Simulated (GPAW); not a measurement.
## O K-edge XANES of AlHO2 (delta-AlOOH, Pmn2_1)

How does the O K edge of AlHO2 (delta-AlOOH, Pmn2_1) move when the bonds are compressed or stretched?

Program: GPAW 26.7.0. Level of theory: X-ray absorption from dipole matrix elements to empty bands, plane-wave PAW LDA. Results are calculated unless marked as measured.

## (1) The structure

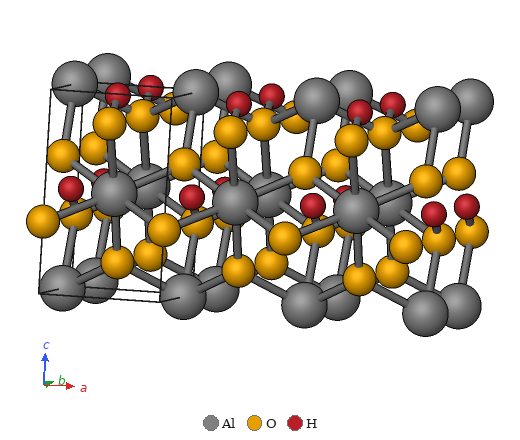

Start, viewed slightly off an axis; aluminium grey, oxygen orange, hydrogen red. 3×2×1 cells are drawn. Some periodic images of atoms are drawn too.

Coordinates:

```xyz
8
Lattice="2.8320 0.0000 0.0000 0.0000 4.2242 0.0000 0.0000 0.0000 4.7125" Properties=species:S:1:pos:R:3 pbc="T T T"
Al    1.4160    1.1612    2.3562
Al    0.0000    3.0629    0.0000
O     1.4160    4.2208    4.0197
O     0.0000    0.0034    1.6635
O     1.4160    2.1066    0.7351
O     0.0000    2.1176    3.0914
H     1.4160    0.8440    4.6342
H     0.0000    3.3802    2.2780
```

## (2) Ground state of the crystal

A plain self-consistent run shows whether there is a gap, which decides the set-up of the core-hole run.

scf.py

```python
import numpy as np
from ase import Atoms
from ase.parallel import parprint, paropen
from gpaw import GPAW, PW, FermiDirac, Mixer, MixerDif, setup_paths
from gpaw.test import gen
setup_paths.insert(0, '.')
gen('O', name='nch1s', xcname='LDA', corehole=(1, 0, 0), write_xml=True)
from gpaw.mpi import world
world.barrier()

atoms = Atoms('Al2O4H2',
    cell=[[2.83203, 0, 0],
     [0, 4.22417, 0],
     [0, 0, 4.71247]],
    scaled_positions=[[0.5, 0.2749, 0.5],
     [0, 0.7251, 0],
     [0.5, 0.9992, 0.853],
     [0, 0.0008, 0.353],
     [0.5, 0.4987, 0.156],
     [0, 0.5013, 0.656],
     [0.5, 0.1998, 0.9834],
     [0, 0.8002, 0.4834]],
    pbc=True)
atoms.calc = calc = GPAW(legacy_gpaw=True, mode=PW(500), xc='LDA', setups={2: 'nch1s'},
    kpts={'size': (9, 6, 5), 'gamma': True}, occupations=FermiDirac(0.05),
    charge=0, mixer=Mixer(0.1, 5, 50), maxiter=150,
    convergence={'density': 0.0001}, txt='scf.txt')
energy = atoms.get_potential_energy() + calc.get_reference_energy()
ef = calc.get_fermi_level()
out = dict(energy=energy, fermi=ef, forces=atoms.get_forces().tolist())
parprint(f'all-electron energy {energy:.4f} eV, Fermi level {ef:.4f} eV')
ev = np.array([[calc.get_eigenvalues(k, s) for k in range(len(calc.get_ibz_k_points()))] for s in range(calc.get_number_of_spins())])
out['homo'], out['lumo'], out['counts'] = ev[ev < ef].max(), ev[ev > ef].min(), sorted(set((ev < ef).sum((0, 2)).tolist()))
out['filled'] = (ev[:, 0] < ef).sum(1).tolist()
import json
with paropen('out.json', 'w') as f:
    json.dump(out, f)
```

Started as:

```console
> OMP_NUM_THREADS=1 mpirun -n 2 gpaw python scf.py
```

Numbers of over 12 decimals in the logs are rounded to 6 here.

The log of the run:

```text
Input parameters:
  convergence: {density: 0.0001}
  kpts: {gamma: True,
         size: (9, 6, 5)}
  maxiter: 150
  mixer: {backend: pulay,
          beta: 0.1,
          method: separate,
          nmaxold: 5,
          weight: 50}
  mode: {ecut: 500.0,
         name: pw}
  occupations: {fixmagmom: False,
                name: fermi-dirac,
                width: 0.05}
  setups: {2: nch1s}

Initialize ...

[... PAW data sets ...]

Reference energy: -21292.732805  # eV

Spin-paired calculation

[... convergence settings ...]
Symmetries present (total): 2
  [... symmetry matrices ...]

270 k-points: 9 x 6 x 5 Monkhorst-Pack grid + [0.000000,1/12,0.000000]
80 k-points in the irreducible part of the Brillouin zone
       k-points in crystal coordinates                weights
   0:     0.00000000    0.00000000    0.00000000          1/270
   1:     0.00000000    0.00000000    0.20000000          2/270
   2:     0.00000000    0.00000000    0.40000000          2/270
   3:     0.00000000    0.16666667   -0.40000000          2/270
   4:     0.00000000    0.16666667   -0.20000000          2/270
   5:     0.00000000    0.16666667    0.00000000          2/270
   6:     0.00000000    0.16666667    0.20000000          2/270
   7:     0.00000000    0.16666667    0.40000000          2/270
   8:     0.00000000    0.33333333   -0.40000000          2/270
   9:     0.00000000    0.33333333   -0.20000000          2/270
          ...
  79:     0.44444444    0.50000000    0.40000000          4/270

Wave functions: Plane wave expansion
  Cutoff energy: 500.000 eV
  Number of coefficients (min, max): 1411, 1446
  Pulay-stress correction: 0.000000 eV/Ang^3 (de/decut=0.000000)
  Using FFTW library
  Wavefunction extrapolation:
    Improved wavefunction reuse through dual PAW basis

Occupation numbers: Fermi-Dirac:
  width: 0.0500  # eV

Eigensolver
   Davidson(niter=2)

Densities:
  Coarse grid: 15*24*25 grid
  Fine grid: 30*48*50 grid
  Total Charge: 0.000000

Density mixing:
  Method: separate
  Backend: pulay
  Linear mixing parameter: 0.1
  old densities: 5
  Width of damping distribution: 1.1
  Damping of long wavelength oscillations: 50

[... Hamiltonian set-up ...]
Number of atoms: 8
Number of atomic orbitals: 26
Number of bands in calculation: 24
Number of valence electrons: 32
Bands to converge: occupied

... initialized

Initializing position-dependent things.

Density initialized from atomic densities
Creating initial wave functions:
  24 bands from LCAO basis set

Positions:
   0 Al     1.416015    1.161224    2.356235    ( 0.0000,  0.0000,  0.0000)
   1 Al     0.000000    3.062946    0.000000    ( 0.0000,  0.0000,  0.0000)
   2 O      1.416015    4.220791    4.019737    ( 0.0000,  0.0000,  0.0000)
   3 O      0.000000    0.003379    1.663502    ( 0.0000,  0.0000,  0.0000)
   4 O      1.416015    2.106594    0.735145    ( 0.0000,  0.0000,  0.0000)
   5 O      0.000000    2.117576    3.091380    ( 0.0000,  0.0000,  0.0000)
   6 H      1.416015    0.843989    4.634243    ( 0.0000,  0.0000,  0.0000)
   7 H      0.000000    3.380181    2.278008    ( 0.0000,  0.0000,  0.0000)

Unit cell:
           periodic     x           y           z      points  spacing
  1. axis:    yes    2.832030    0.000000    0.000000    15     0.1888
  2. axis:    yes    0.000000    4.224170    0.000000    24     0.1760
  3. axis:    yes    0.000000    0.000000    4.712470    25     0.1885

  Lengths:   2.832030   4.224170   4.712470
  Angles:   90.000000  90.000000  90.000000

Effective grid spacing dv^(1/3) = 0.1843

iter:   1   -60.902504
iter:   2   -59.010684   -1.49  -0.78
iter:   3   -56.798795   -1.14  -0.88
iter:   4   -56.847391   -1.82  -1.23
iter:   5   -56.740668   -2.15  -1.59
iter:   6   -56.737182   -3.62  -2.39
iter:   7   -56.737027c  -5.06  -2.65
iter:   8   -56.737827c  -3.96  -2.72
iter:   9   -56.736522c  -4.25  -2.78
iter:  10   -56.736532c  -5.27  -3.62
iter:  11   -56.736512c  -6.02  -3.56
iter:  12   -56.736510c  -7.07  -3.87
iter:  13   -56.736508c  -7.00  -3.97
iter:  14   -56.736508c  -8.11c -4.08c

Converged after 14 iterations.

Dipole moment: (-0.000000, -0.000000, 1.128190) |e|*Ang

Energy contributions relative to reference atoms: (reference = -21292.732805)

Kinetic:        +46.822089
Potential:      -42.018085
External:        +0.000000
XC:             -61.648952
Entropy (-ST):   -0.000000
Local:           +0.108439
SIC:             +0.000000
--------------------------
Free energy:    -56.736508
Extrapolated:   -56.736508

Showing only first 2 kpts
 Kpt  Band  Eigenvalues  Occupancy
  0    14      4.88432    2.00000
  0    15      5.11227    2.00000
  0    16     11.02606    0.00000
  0    17     14.00438    0.00000

  1    14      4.53798    2.00000
  1    15      4.76332    2.00000
  1    16     11.65523    0.00000
  1    17     14.24071    0.00000

Fermi level: 6.36292

Gap: 5.914 eV
Transition (v -> c):
  (s=0, k=0, n=15, [0.00, 0.00, 0.00]) -> (s=0, k=0, n=16, [0.00, 0.00, 0.00])
No difference between direct/indirect transitions

Forces in eV/Ang:
  0 Al    0.00000   -0.22530   -0.10886
  1 Al    0.00000    0.22520   -0.10843
  2 O     0.00000   -0.00911   -0.04826
  3 O     0.00000    0.00912   -0.03305
  4 O     0.00000   -0.21256    0.01583
  5 O     0.00000    0.21262    0.00546
  6 H     0.00000    0.13240    0.13679
  7 H     0.00000   -0.13235    0.13625
Scalar-relativistic atomic LDA calculation for O (Oxygen, Z=8)
Core hole in 1s state (1s occupation: 2.0)
300 radial gridpoints.
|------------------------------------------------|
|------------------------------------------------|
[... the atom generator's iteration count ...]

Energy contributions:
-------------------------
Kinetic:      +74.266897
XC:            -7.772280
Potential:   -141.018865
-------------------------
Total:        -74.524248

state      eigenvalue         ekin         rmax
-----------------------------------------------
1s^2.0 :   -18.772897    28.821965        0.130
2s^2.0 :    -0.872866     3.204810        0.874
2p^4.0 :    -0.337925     2.553337        0.813
-----------------------------------------------
(units: Bohr and Hartree)

Generating PAW setup
Kinetic energy of the core from tauc = 57.689706
Cutoffs:
rc(s)=1.300
rc(p)=1.130
rc(d)=1.170
rc(vbar)=1.300
rc(comp)=1.260
rc(nct)=1.300

Kinetic energy of the core states: 57.643930
Charge: 0.0
Core electrons: 2.0
Valence electrons: 6.0
Pseudo-core charge: 0.000776
Shape function alpha=6.299
Pseudo-electron charge 5.666261
state    eigenvalue         norm
--------------------------------
2s(2) :    -0.872866     1.079797
*s    :     0.127134
2p(4) :    -0.337925     0.876472
*p    :     0.662075
*d    :     0.000000
--------------------------------

Diagonalizing with gridspacing h=0.050

state   all-electron     PAW
-------------------------------
2s:      -0.872866    -0.873954
2p:      -0.337925    -0.341740
*d:                    0.050276
*f:                    0.077289
-------------------------------
all-electron energy -21349.4693 eV, Fermi level 6.3629 eV
```

It took 23 s on 2 MPI ranks of Arm Neoverse V2, shared host; peak memory 0.22 GiB; 46 s of CPU time.

The mesh shows a gap of 5.91 eV, so the hole is first treated in a charged cell, without the excited electron.

## (3) Reference energy of the supercell

The photon energy needs a difference of total energies, so the cell and mesh of the coming hole run are first run without a hole.

Changes to scf.py since step 2:

```diff
@@ -10,17 +10,25 @@
 
-atoms = Atoms('Al2O4H2',
-    cell=[[2.83203, 0, 0],
-     [0, 4.22417, 0],
-     [0, 0, 4.71247]],
-    scaled_positions=[[0.5, 0.2749, 0.5],
-     [0, 0.7251, 0],
-     [0.5, 0.9992, 0.853],
-     [0, 0.0008, 0.353],
-     [0.5, 0.4987, 0.156],
-     [0, 0.5013, 0.656],
-     [0.5, 0.1998, 0.9834],
-     [0, 0.8002, 0.4834]],
+atoms = Atoms('Al4O8H4',
+    cell=[[-2.83203, 4.22417, 0],
+     [-2.83203, -4.22417, 0],
+     [2.83203, 0, 4.71247]],
+    scaled_positions=[[0.13745, 0.86255, 0.5],
+     [0.63745, 0.36255, 0.5],
+     [0.36255, 0.63745, 0],
+     [0.86255, 0.13745, 0],
+     [0.6761, 0.6769, 0.853],
+     [0.1761, 0.1769, 0.853],
+     [0.1769, 0.1761, 0.353],
+     [0.6769, 0.6761, 0.353],
+     [0.07735, 0.57865, 0.156],
+     [0.57735, 0.07865, 0.156],
+     [0.57865, 0.07735, 0.656],
+     [0.07865, 0.57735, 0.656],
+     [0.3416, 0.1418, 0.9834],
+     [0.8416, 0.6418, 0.9834],
+     [0.6418, 0.8416, 0.4834],
+     [0.1418, 0.3416, 0.4834]],
     pbc=True)
-atoms.calc = calc = GPAW(legacy_gpaw=True, mode=PW(500), xc='LDA', setups={2: 'nch1s'},
-    kpts={'size': (9, 6, 5), 'gamma': True}, occupations=FermiDirac(0.05),
+atoms.calc = calc = GPAW(legacy_gpaw=True, mode=PW(500), xc='LDA', setups={4: 'nch1s'},
+    kpts={'size': (4, 4, 4), 'gamma': True}, occupations=FermiDirac(0.02),
     charge=0, mixer=Mixer(0.1, 5, 50), maxiter=150,
```

The log of the run:

```text
Input parameters:
  convergence: {density: 0.0001}
  kpts: {gamma: True,
         size: (4, 4, 4)}
  maxiter: 150
  mixer: {backend: pulay,
          beta: 0.1,
          method: separate,
          nmaxold: 5,
          weight: 50}
  mode: {ecut: 500.0,
         name: pw}
  occupations: {fixmagmom: False,
                name: fermi-dirac,
                width: 0.02}
  setups: {4: nch1s}

Initialize ...

[...]
--------------------------------
2s(2) :    -0.872866     1.079797
*s    :     0.127134
2p(4) :    -0.337925     0.876472
*p    :     0.662075
*d    :     0.000000
--------------------------------

Diagonalizing with gridspacing h=0.050

state   all-electron     PAW
-------------------------------
2s:      -0.872866    -0.873954
2p:      -0.337925    -0.341740
*d:                    0.050276
*f:                    0.077289
-------------------------------
all-electron energy -42698.9330 eV, Fermi level 6.3130 eV
[key lines of the parts left out:]
Converged after 16 iterations.
Dipole moment: (14.645105, -0.000001, 2.256031) |e|*Ang
Free energy:   -113.467416
Fermi level: 6.31298
```

Run time: 62 s. Hardware: 2 MPI ranks; peak memory 0.3 GiB; 2.1 min of CPU time.

Reference energy: -42698.933 eV with the cores included.

(Part 1 of 3 ends here.)

[Banner, clock and machine lines of the logs are left out without a mark of their own.]

[Logs are printed without paths, hosts, clocks, repeated set-up lines and the standing remarks that a program may print on its own settings, such as how far it seeks lower states.]

[Hosts, paths, dates, database ids (printed as entryN), source tags and the programs' standing remarks are cut or masked in the printed files.]

[Lists of maxima count a maximum above −3 eV only where it reaches 4 % of the highest in the window and stands out from its surroundings by 2 % of it (1.5 % where it reaches 55 %); shoulders and weaker maxima are passed over, and of the rest the first, up to two pre-edge ones and the few strongest are named.]
